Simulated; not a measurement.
**CH4FGaOS: one molecule under many settings**

Aim: run CH4FGaOS under a spread of inputs, and see what each costs and gives.

Method: the settings change from run to run; program: unnamed code, Gaussian basis.

### 1 The molecule

The structure was relaxed beforehand with PBE0-D4 in a triple-zeta def2 set.

SMILES `C[O][Ga]([F])[SH]`, 9 atoms, charge 0, spin multiplicity 1.

Atoms are counted from 1 here; the program's logs count them from 0.

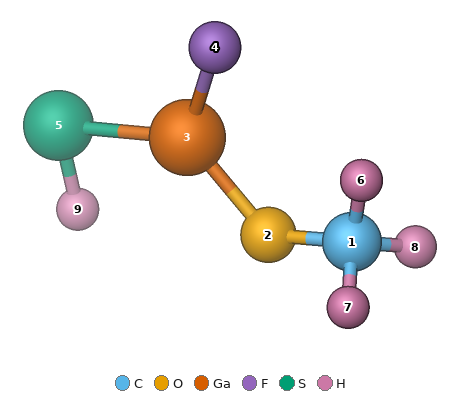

The geometry (carbon blue, oxygen amber, gallium orange, fluorine purple, sulfur teal, hydrogen pink); atoms are numbered from 1 in the order of the file.

### 2 B2GP-PLYP/aug-pcseg-2

Options: unrestricted orbitals, relativity set to none, the search for lower states set to full.

File in.yaml:

```yaml
crystal:
  periodic: [false, false, false]
  atoms:
    - {symbol: C, position_ang: [-0.591183, 0.038674, 1.506202]}
    - {symbol: O, position_ang: [-0.087278, 0.597855, 0.310133]}
    - {symbol: Ga, position_ang: [0.398010, -0.383767, -1.072401]}
    - {symbol: F, position_ang: [0.223392, -2.117532, -0.907702]}
    - {symbol: S, position_ang: [1.178620, 0.453947, -2.914782]}
    - {symbol: H, position_ang: [-0.666612, -1.053136, 1.471596]}
    - {symbol: H, position_ang: [0.063873, 0.311570, 2.339258]}
    - {symbol: H, position_ang: [-1.587312, 0.445977, 1.704135]}
    - {symbol: H, position_ang: [1.068489, 1.706421, -2.436440]}
basis:
  gaussian: {orbitals: aug-pcseg-2}
magnetization: {spin_polarized: true, initial_magnetization: 0}
hamiltonian: {xc: {name: B2GP-PLYP}, pseudopotentials: {relativity: none}}
scf: {lower_state_search: full}
output: {forces: true}
```

Run with:

```console
> dft run in.yaml --threads 2 --pin off --events-out ev --progress --plain --max-ram 22528MiB --backend cuda --devices 0, --max-vram 18GiB
```

The program printed, shortened:

```text
Functional definition: B2GP-PLYP
  name "B2GP-PLYP"
  cite "Karton, Tarnopolsky, Lamère, Schatz & Martin, J. Phys. Chem. A 112, 12868 (2008) doi:10.1021/jp801805p"
  cite "Becke, Phys. Rev. A 38, 3098 (1988) doi:10.1103/PhysRevA.38.3098"
  cite "Lee, Yang & Parr, Phys. Rev. B 37, 785 (1988) doi:10.1103/PhysRevB.37.785"
[...]
2125 factors; integrals over basis functions are off by at most 1.2e-3 eV
[...]
mean field -69050.91092913 eV, -2537.5741722570 hartree, gradient 3.9e-6 eV, S^2 0.000000; 0 other end points of the search recorded, 0 dependent functions left out
17 core orbitals not correlated: weight in the atoms' cores, before any rotation towards them, 1.000 or more for the frozen orbitals, at most 0.000 for the correlated occupied ones
reference -69050.91108763 eV, -2537.5741780819 hartree; 20, 20 occupied and 302, 302 virtual orbitals, 2125 factors
second order -31.25501464 eV of doubles, -0.00000000 eV of singles
[...]
Total energy: -69062.16289290 eV, -2537.9876742988 hartree
Atom 0 at    -0.591183     0.038674     1.506202 Å, force    -0.191928    -0.138385     0.466573 eV/Å
Atom 1 at    -0.087278     0.597855     0.310133 Å, force     0.072008     0.037184    -0.177249 eV/Å
Atom 2 at     0.398010    -0.383767    -1.072401 Å, force     0.010253     0.006557    -0.024161 eV/Å
Atom 3 at     0.223392    -2.117532    -0.907702 Å, force    -0.002669    -0.000830     0.005696 eV/Å
Atom 4 at     1.178620     0.453947    -2.914782 Å, force    -0.004662     0.158989     0.036895 eV/Å
Atom 5 at    -0.666612    -1.053136     1.471596 Å, force     0.024248     0.205540    -0.018807 eV/Å
Atom 6 at     0.063873     0.311570     2.339258 Å, force    -0.124925    -0.047414    -0.173994 eV/Å
Atom 7 at    -1.587312     0.445977     1.704135 Å, force     0.200664    -0.074470    -0.048516 eV/Å
Atom 8 at     1.068489     1.706421    -2.436440 Å, force     0.017012    -0.147171    -0.066436 eV/Å
Dipole moment:    -0.031504     0.295802     0.129479 e Å
```

Run time: 7 s. Hardware: 1 × H100 (card shared with other runs) with 2 threads of AMD EPYC 7R13, shared host; peak host memory 2.4 GiB.

Largest force 0.523 eV/Å, dipole 1.56 D, ⟨S²⟩ 0.000.

### 3 r2SCAN50/def2-mTZVPP

Options: charge +1, multiplicity 2, high accuracy.

in.yaml, as its differences from that of step 2:

```diff
@@ -13,6 +13,6 @@
 basis:
-  gaussian: {orbitals: aug-pcseg-2}
-magnetization: {spin_polarized: true, initial_magnetization: 0}
-hamiltonian: {xc: {name: B2GP-PLYP}, pseudopotentials: {relativity: none}}
-scf: {lower_state_search: full}
-output: {forces: true}
+  gaussian: {orbitals: def2-mTZVPP}
+total_charge: 1
+magnetization: {spin_polarized: true, initial_magnetization: 1}
+hamiltonian: {xc: {name: r2SCAN50}}
+accuracy: high
```

Run with:

```console
> dft run in.yaml --threads 2 --pin off --events-out ev --progress --plain --max-ram 22528MiB --backend cpu
```

The program printed, shortened:

```text
Functional definition: r2SCAN50
  name "r2SCAN50"
  cite "Bursch, Neugebauer, Ehlert & Grimme, J. Chem. Phys. 156, 134105 (2022) doi:10.1063/5.0086040"
  cite "Furness, Kaplan, Ning, Perdew & Sun, J. Phys. Chem. Lett. 11, 8208 (2020) doi:10.1021/acs.jpclett.0c02405"
  cite "Furness, Kaplan, Ning, Perdew & Sun, J. Phys. Chem. Lett. 11, 9248 (2020) doi:10.1021/acs.jpclett.0c03077"
  parent r2scan
[...]
3024 factors; integrals over basis functions are off by at most 2.8e-8 eV
[...]
mean field -69067.39477722 eV, -2538.1799425011 hartree, gradient 2.0e-8 eV, S^2 0.785298; 4 other end points of the search recorded, 0 dependent functions left out
reference -69067.39477862 eV, -2538.1799425528 hartree; 37, 36 occupied and 113, 114 virtual orbitals, 3024 factors
Total energy: -69067.39477862 eV, -2538.1799425528 hartree
```

Run time: 48 s. Hardware: 2 threads of AMD EPYC 7R13, shared host; peak memory 1.3 GiB.

⟨S²⟩ 0.785.

### 4 PBE-QIDH/ANO-RCC-VTZP

Options: a grid of angular degree 23, the search for lower states set to light.

in.yaml, as its differences from that of step 3:

```diff
@@ -13,6 +13,5 @@
 basis:
-  gaussian: {orbitals: def2-mTZVPP}
-total_charge: 1
-magnetization: {spin_polarized: true, initial_magnetization: 1}
-hamiltonian: {xc: {name: r2SCAN50}}
-accuracy: high
+  gaussian: {orbitals: ANO-RCC-VTZP, final_grid: {core_spheres: 8, valence_spheres: 7, degree: 23}}
+hamiltonian: {xc: {name: PBE-QIDH}}
+scf: {lower_state_search: light}
+output: {forces: true}
```

The command is unchanged.

The program printed, shortened:

```text
Functional definition: PBE-QIDH
  name "PBE-QIDH"
  cite "Brémond, Sancho-García, Pérez-Jiménez & Adamo, J. Chem. Phys. 141, 031101 (2014) doi:10.1063/1.4890314"
  cite "Perdew, Burke & Ernzerhof, Phys. Rev. Lett. 77, 3865 (1996) doi:10.1103/PhysRevLett.77.3865"
[...]
1356 factors; integrals over basis functions are off by at most 1.3e-3 eV
[...]
mean field -69595.98996061 eV, -2557.6054571961 hartree, gradient 2.1e-6 eV, S^2 0.000000; 0 other end points of the search recorded, 0 dependent functions left out
17 core orbitals not correlated: weight in the atoms' cores, before any rotation towards them, 1.000 or more for the frozen orbitals, at most 0.000 for the correlated occupied ones
reference -69595.98998454 eV, -2557.6054580755 hartree; 20, 20 occupied and 186, 186 virtual orbitals, 1356 factors
second order -39.99050909 eV of doubles, -0.00000000 eV of singles
[...]
Total energy: -69609.32015424 eV, -2558.0953327764 hartree
Relativity: scalar
Atom 0 at    -0.591183     0.038674     1.506202 Å, force    -0.064023    -0.071571     0.153955 eV/Å
Atom 1 at    -0.087278     0.597855     0.310133 Å, force     0.105362    -0.311263    -0.314297 eV/Å
Atom 2 at     0.398010    -0.383767    -1.072401 Å, force    -0.086208    -0.057448     0.208377 eV/Å
Atom 3 at     0.223392    -2.117532    -0.907702 Å, force     0.045940     0.497939    -0.037342 eV/Å
Atom 4 at     1.178620     0.453947    -2.914782 Å, force    -0.127540     0.047627     0.330026 eV/Å
Atom 5 at    -0.666612    -1.053136     1.471596 Å, force     0.024580     0.207600    -0.019757 eV/Å
Atom 6 at     0.063873     0.311570     2.339258 Å, force    -0.122074    -0.046823    -0.196940 eV/Å
Atom 7 at    -1.587312     0.445977     1.704135 Å, force     0.213934    -0.074819    -0.068315 eV/Å
Atom 8 at     1.068489     1.706421    -2.436440 Å, force     0.010029    -0.191241    -0.055707 eV/Å
Dipole moment:    -0.028696     0.315413     0.125553 e Å
```

Run time: 33 s. Hardware: 2 threads of AMD EPYC 7R13, shared host; peak memory 0.94 GiB.

Largest force 0.501 eV/Å, dipole 1.64 D.

### 5 B3LYP/def2-TZVPP

Set apart from the defaults: D3(BJ) dispersion.

in.yaml, as its differences from that of step 4:

```diff
@@ -13,5 +13,3 @@
 basis:
-  gaussian: {orbitals: ANO-RCC-VTZP, final_grid: {core_spheres: 8, valence_spheres: 7, degree: 23}}
-hamiltonian: {xc: {name: PBE-QIDH}}
-scf: {lower_state_search: light}
-output: {forces: true}
+  gaussian: {orbitals: def2-TZVPP}
+hamiltonian: {xc: {name: B3LYP}, dispersion: d3bj}
```

The command is unchanged.

The program printed, shortened:

```text
Functional definition: B3LYP
  name "B3LYP"
  cite "Stephens, Devlin, Chabalowski & Frisch, J. Phys. Chem. 98, 11623 (1994) doi:10.1021/j100096a001"
  cite "Becke, Phys. Rev. A 38, 3098 (1988) doi:10.1103/PhysRevA.38.3098"
  cite "Lee, Yang & Parr, Phys. Rev. B 37, 785 (1988) doi:10.1103/PhysRevB.37.785"
  cite "Vosko, Wilk & Nusair, Can. J. Phys. 58, 1200 (1980) doi:10.1139/p80-159"
[...]
1422 factors; their error is unknown
[...]
mean field -69087.06554029 eV, -2538.9028297106 hartree, gradient 4.9e-5 eV, S^2 0.000000; 0 other end points of the search recorded, 0 dependent functions left out
reference -69087.06581456 eV, -2538.9028397898 hartree; 37, 37 occupied and 202, 202 virtual orbitals, 1422 factors
Total energy: -69087.36413904 eV, -2538.9138030123 hartree
```

Run time: 3.7 s. Hardware: 2 threads of AMD EPYC 7R13, shared host; peak memory 0.56 GiB.

### 6 wPBEh/def2-mTZVPP

This run has relativity set to scalar.

in.yaml, as its differences from that of step 5:

```diff
@@ -13,3 +13,4 @@
 basis:
-  gaussian: {orbitals: def2-TZVPP}
-hamiltonian: {xc: {name: B3LYP}, dispersion: d3bj}
+  gaussian: {orbitals: def2-mTZVPP}
+hamiltonian: {xc: {name: wPBEh}, pseudopotentials: {relativity: scalar}}
+output: {forces: true}
```

The command is unchanged.

The program printed, shortened:

```text
Functional definition: wPBEh
  name "wPBEh"
  cite "Heyd, Scuseria & Ernzerhof, J. Chem. Phys. 118, 8207 (2003) doi:10.1063/1.1564060"
  cite "Krukau, Vydrov, Izmaylov & Scuseria, J. Chem. Phys. 125, 224106 (2006) doi:10.1063/1.2404663"
  cite "Heyd & Scuseria, J. Chem. Phys. 120, 7274 (2004) doi:10.1063/1.1668634"
  cite "Ernzerhof & Perdew, J. Chem. Phys. 109, 3313 (1998) doi:10.1063/1.476928"
  cite "Perdew, Burke & Ernzerhof, Phys. Rev. Lett. 77, 3865 (1996) doi:10.1103/PhysRevLett.77.3865"
  parent pbe
[...]
1364 factors; integrals over basis functions are off by at most 1.2e-3 eV
100 factors; integrals over basis functions are off by at most 4.3e-7 eV
[...]
mean field -69509.19853924 eV, -2554.4159312903 hartree, gradient 3.8e-5 eV, S^2 0.000000; 0 other end points of the search recorded, 0 dependent functions left out
[...]
Total energy: -69509.19857651 eV, -2554.4159326597 hartree
Relativity: scalar
Atom 0 at    -0.591183     0.038674     1.506202 Å, force    -0.051326    -0.080690     0.120655 eV/Å
Atom 1 at    -0.087278     0.597855     0.310133 Å, force     0.051348     0.065356    -0.121950 eV/Å
Atom 2 at     0.398010    -0.383767    -1.072401 Å, force     0.006113     0.087970    -0.000267 eV/Å
Atom 3 at     0.223392    -2.117532    -0.907702 Å, force    -0.008876    -0.087302     0.007835 eV/Å
Atom 4 at     1.178620     0.453947    -2.914782 Å, force    -0.004187    -0.075813    -0.001937 eV/Å
Atom 5 at    -0.666612    -1.053136     1.471596 Å, force     0.002768    -0.004464    -0.008276 eV/Å
Atom 6 at     0.063873     0.311570     2.339258 Å, force     0.013542     0.007689    -0.000570 eV/Å
Atom 7 at    -1.587312     0.445977     1.704135 Å, force    -0.008749     0.009514    -0.009689 eV/Å
Atom 8 at     1.068489     1.706421    -2.436440 Å, force    -0.000633     0.077740     0.014199 eV/Å
Dipole moment:    -0.033856     0.312035     0.137802 e Å
```

Wall time 4.2 s (2 threads of AMD EPYC 7R13, shared host); peak memory 0.47 GiB.

Largest force 0.154 eV/Å, dipole 1.65 D.

(Part 1 of 2 ends here.)
